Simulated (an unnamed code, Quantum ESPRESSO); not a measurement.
# TlBr (Pm-3m): from the cell to the phonon bands, part 3 of 4

How does TlBr (Pm-3m) vibrate, and is this structure a minimum?

Quantum ESPRESSO 7.5; DFT LDA, scalar-relativistic, plane waves, PseudoDojo norm-conserving pseudopotentials.

So far, highest frequency (cm⁻¹): step 7 (interpolated phonon bands) 115. The relaxed cell has a = 3.837 Å (conventional setting).

### Step 9. Zone-centre analysis

A rigid shift of the crystal must cost nothing, but grids and finite bases break this; the acoustic sum rule is imposed before the matrix is diagonalised again. With Born charges the intensities follow, and the static dielectric tensor.

The input, dynmat.in:

```
&INPUT
  fildyn = 'x.dyn1'
  asr    = 'simple'
  fileig = 'dynmat.eig'
  lperm  = .true.
/
```

Run with:

```sh
$ dynmat.x -in dynmat.in > dynmat.out
```

Log:

```text
[banner, memory and clock lines left out]
Program DYNMAT v.7.5

     Reading Dynamical Matrix from file x.dyn1
     ...Force constants read
     ...epsilon and Z* read
     A direction for q was not specified:TO-LO splitting will be absent

     Polarizability (A^3 units)
     multiply by 0.306674 for Clausius-Mossotti correction
        30.496717    0.000000    0.000000
         0.000000   30.496717    0.000000
         0.000000    0.000000   30.496717

     IR activities are in (D/A)^2/amu units

# mode   [cm-1]    [THz]      IR
    1     -0.00   -0.0000    0.0000
    2     -0.00   -0.0000    0.0000
    3     -0.00   -0.0000    0.0000
    4     47.40    1.4209    1.9621
    5     47.40    1.4209    1.9621
    6     47.40    1.4209    1.9621

Electronic dielectric permittivity tensor (relative, adimensional)
         7.782372    0.000000    0.000000
         0.000000    7.782372    0.000000
         0.000000    0.000000    7.782372

 ... with zone-center polar mode contributions
        40.750107    0.000000    0.000000
         0.000000   40.750107    0.000000
         0.000000    0.000000   40.750107
```

Numbers from this step:

```
highest optical zone-centre mode (no LO-TO term) : 47.4 cm⁻¹
lowest optical zone-centre mode                  : 47.4 cm⁻¹
mean static dielectric constant                  : 40.75
```

Unit eigenvectors of the mass-weighted matrix after the sum rule; no LO-TO term. Modes at Γ, with each element's share of the kinetic energy:

| mode | frequency (cm⁻¹) | symmetry | Tl % | Br % |
| --- | --- | --- | --- | --- |
| 1 | 0.0 | acoustic | 72 | 28 |
| 2 | 0.0 | acoustic | 72 | 28 |
| 3 | 0.0 | acoustic | 72 | 28 |
| 4 | 47.4 | T1u | 28 | 72 |
| 5 | 47.4 | T1u | 28 | 72 |
| 6 | 47.4 | T1u | 28 | 72 |

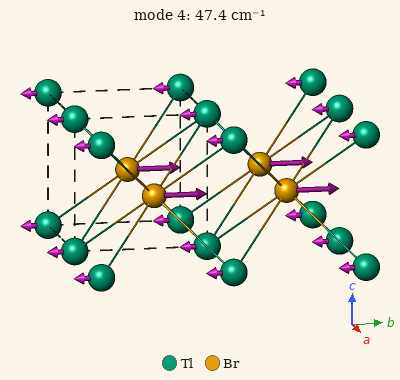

Displacement patterns of mode 4 at Γ; arrows are exaggerated. 2×2×1 cells are drawn. Some periodic images of atoms are drawn too.

Degenerate modes summed, no LO-TO term. Infrared lines, with heights relative to the strongest:

```
position (cm⁻¹)  lines merged  label  IR intensity, relative
             47             3    T1u                     100
```

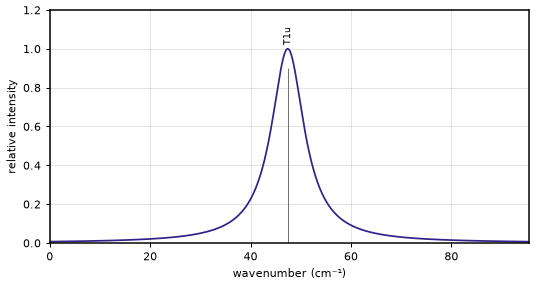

The infrared spectrum, broadened with Lorentzians of width 8 cm⁻¹; bars mark the lines.

Static dielectric tensor (ions relaxed, fixed cell):

```
40.75  0.00  0.00
 0.00 40.75  0.00
 0.00  0.00 40.75
```

The rule moves no optical mode by more than 0.1 cm⁻¹.

### Step 10. Sum rules set otherwise: a sum rule for molecules or wires on a crystal

This rule also removes rotations, which suits wires and not a crystal; it is tried to see the harm.

The input, dynmat.in:

```
&INPUT
  fildyn = 'x.dyn1'
  asr    = 'one-dim'
  fileig = 'dynmat.eig'
  lperm  = .true.
/
```

Run with:

```sh
$ dynmat.x -in dynmat.in > dynmat.out
```

Log:

```text
[banner, memory and clock lines left out]
Program DYNMAT v.7.5

     Reading Dynamical Matrix from file x.dyn1
     ...Force constants read
     ...epsilon and Z* read
asr rotation axis in 1D system=    3
     Acoustic Sum Rule: || Z*(ASR) - Z*(orig)|| =    3.126315E+00
     Acoustic Sum Rule: ||dyn(ASR) - dyn(orig)||=    1.951262E-02
     A direction for q was not specified:TO-LO splitting will be absent

     Polarizability (A^3 units)
     multiply by 0.306674 for Clausius-Mossotti correction
        30.496717    0.000000    0.000000
         0.000000   30.496717    0.000000
         0.000000    0.000000   30.496717

     IR activities are in (D/A)^2/amu units

# mode   [cm-1]    [THz]      IR
    1     -0.00   -0.0000    0.0000
    2     -0.00   -0.0000    0.0000
    3      0.00    0.0000    0.0000
    4      0.00    0.0000    0.0000
    5     47.37    1.4201    1.9621
    6     47.37    1.4201    1.9621

Electronic dielectric permittivity tensor (relative, adimensional)
         7.782372    0.000000    0.000000
         0.000000    7.782372    0.000000
         0.000000    0.000000    7.782372

 ... with zone-center polar mode contributions
        24.284905   16.502533    0.000000
        16.502533   24.284905    0.000000
         0.000000    0.000000   40.787438
```

The run ended normally, but on settings that are not sound.

The fault: a sum rule for molecules or wires on a crystal; 1 optical mode is projected out to zero frequency, as if it were a rotation, and the static dielectric tensor is spoilt.

For a crystal the rule has to be 'simple' or 'crystal'.

Zone-centre frequencies as printed; negative means imaginary. Modes:

| mode | frequency (cm⁻¹) |
| --- | --- |
| 1 | 0 |
| 2 | 0 |
| 3 | 0 |
| 4 | 0 |
| 5 | 47.37 |
| 6 | 47.37 |

### Step 11. Sum rules set otherwise (asr crystal)

The rule can be imposed in more than one way; the choices should agree where the raw error is small.

The input, dynmat.in:

```
&INPUT
  fildyn = 'x.dyn1'
  asr    = 'crystal'
  fileig = 'dynmat.eig'
  lperm  = .true.
/
```

Run with:

```sh
$ dynmat.x -in dynmat.in > dynmat.out
```

Log:

```text
[banner, memory and clock lines left out]
Program DYNMAT v.7.5

     Reading Dynamical Matrix from file x.dyn1
     ...Force constants read
     ...epsilon and Z* read
     Acoustic Sum Rule: || Z*(ASR) - Z*(orig)|| =    5.479086E-02
     Acoustic Sum Rule: ||dyn(ASR) - dyn(orig)||=    6.178993E-05
     A direction for q was not specified:TO-LO splitting will be absent

     Polarizability (A^3 units)
     multiply by 0.306674 for Clausius-Mossotti correction
        30.496717    0.000000    0.000000
         0.000000   30.496717    0.000000
         0.000000    0.000000   30.496717

     IR activities are in (D/A)^2/amu units

# mode   [cm-1]    [THz]      IR
    1     -0.00   -0.0000    0.0000
    2     -0.00   -0.0000    0.0000
    3     -0.00   -0.0000    0.0000
    4     47.37    1.4201    1.9621
    5     47.37    1.4201    1.9621
    6     47.37    1.4201    1.9621

Electronic dielectric permittivity tensor (relative, adimensional)
         7.782372    0.000000    0.000000
         0.000000    7.782372    0.000000
         0.000000    0.000000    7.782372

 ... with zone-center polar mode contributions
        40.787438    0.000000    0.000000
         0.000000   40.787438    0.000000
         0.000000    0.000000   40.787438
```

Read from the output:

```
highest optical zone-centre mode (no LO-TO term) : 47.37 cm⁻¹
lowest optical zone-centre mode                  : 47.37 cm⁻¹
mean static dielectric constant                  : 40.79
```

Zone-centre frequencies as printed; negative means imaginary. Modes:

| mode | frequency (cm⁻¹) |
| --- | --- |
| 1 | 0 |
| 2 | 0 |
| 3 | 0 |
| 4 | 47.37 |
| 5 | 47.37 |
| 6 | 47.37 |

Against the first rule no mode moves by more than 0.1 cm⁻¹.

### Step 12. The LO-TO splitting (1 0 0)

A longitudinal polar mode sets up a macroscopic field that stiffens it; the term hangs on the direction from which q goes to zero.

The input, dynmat.in:

```
&INPUT
  fildyn = 'x.dyn1'
  asr    = 'simple'
  fileig = 'dynmat.eig'
  q(1)   = 1.0
  q(2)   = 0.0
  q(3)   = 0.0
/
```

Run with:

```sh
$ dynmat.x -in dynmat.in > dynmat.out
```

Log:

```text
[banner, memory and clock lines left out]
Program DYNMAT v.7.5

     Reading Dynamical Matrix from file x.dyn1
     ...Force constants read
     ...epsilon and Z* read

     Polarizability (A^3 units)
     multiply by 0.306674 for Clausius-Mossotti correction
        30.496717    0.000000    0.000000
         0.000000   30.496717    0.000000
         0.000000    0.000000   30.496717

     IR activities are in (D/A)^2/amu units

# mode   [cm-1]    [THz]      IR
    1     -0.00   -0.0000    0.0000
    2     -0.00   -0.0000    0.0000
    3      0.00    0.0000    0.0000
    4     47.40    1.4209    1.9621
    5     47.40    1.4209    1.9621
    6    108.46    3.2515    1.9621
```

This step gave:

* highest mode moved by the LO-TO term: 108.5 cm⁻¹

Zone-centre frequencies as printed; negative means imaginary. Modes:

| mode | frequency (cm⁻¹) |
| --- | --- |
| 1 | 0 |
| 2 | 0 |
| 3 | 0 |
| 4 | 47.4 |
| 5 | 47.4 |
| 6 | 108.5 |

The field moves one mode, from 47 to 108 cm⁻¹; the others stay.

### Step 13. The dispersion under another sum rule (asr no)

The sum rule corrects the force constants themselves, so it can shift branches at any wavevector, low ones most.

The input, matdyn.in:

```
&INPUT
  asr              = 'no'
  flfrc            = 'x.fc'
  flfrq            = 'x.freq'
  flvec            = 'x.modes'
  q_in_band_form   = .true.
  q_in_cryst_coord = .true.
/
8
  0.0000000   0.0000000   0.0000000   8  ! GAMMA
  0.0000000   0.5000000   0.0000000   8  ! X
  0.5000000   0.5000000   0.0000000   8  ! M
  0.0000000   0.0000000   0.0000000   8  ! GAMMA
  0.5000000   0.5000000   0.5000000   8  ! R
  0.0000000   0.5000000   0.0000000   1  ! X
  0.5000000   0.5000000   0.5000000   8  ! R
  0.5000000   0.5000000   0.0000000   1  ! M
```

Run with:

```sh
$ matdyn.x -in matdyn.in > matdyn.out
```

Log:

```text
[banner, memory and clock lines left out]
Program MATDYN v.7.5

 mass for atomic type   1 not given; uses mass from file x.fc
 mass for atomic type   2 not given; uses mass from file x.fc
```

Numbers from this step:

```
lowest frequency on the path : -1.433 cm⁻¹
```

At the labelled points the branches move by no more than 1.5 cm⁻¹.

(Part 3 of 4 ends here.)

[Host names and launcher messages were left out of these logs when they were recorded.]

[Logs are printed without paths, hosts, clocks, repeated set-up lines and the standing remarks that a program may print on its own settings, such as how far it seeks lower states.]

[Hosts, paths, dates, database ids (printed as entryN), source tags and the programs' standing remarks are cut or masked in the printed files.]
